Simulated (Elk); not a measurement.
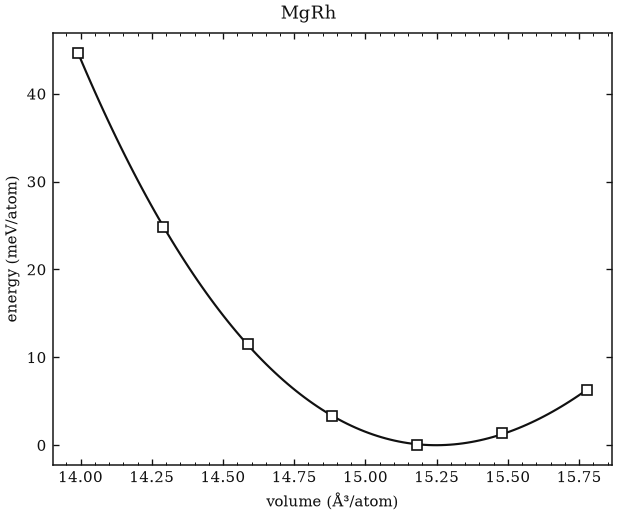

The picture above shows the energy against volume for MgRh, space group Pm-3m (No. 221).

Cell as given: a = 3.099 Å, b = 3.099 Å, c = 3.099 Å, α = 90.00°, β = 90.00°, γ = 90.00°; 2 atoms.

How it was computed, with Elk 11.2.3 (patched build): all-electron LAPW DFT, no spin polarisation; energies at scaled volumes of the given cell, shape and fractions fixed, counted from the fit's minimum, third-order Birch-Murnaghan fit. Level: PBE.

k mesh 9×9×9; occupations Fermi–Dirac; smearing width 0.05 eV; potentials APW+lo; program settings rgkmax 8.

Give the fitted equation-of-state parameters.

A third-order Birch–Murnaghan fit gives V0 = 15.25 Å³/atom, B0 = 118 GPa and B′ = 4.6.

Limits of the calculation: basis light for moduli.

Cost: the PBE single point behind this (2 atoms in its input) took 2.5 min of wall time on 2 threads of Arm Neoverse N1. Command: `OMP_NUM_THREADS=2 elk`. The host was shared with other jobs.
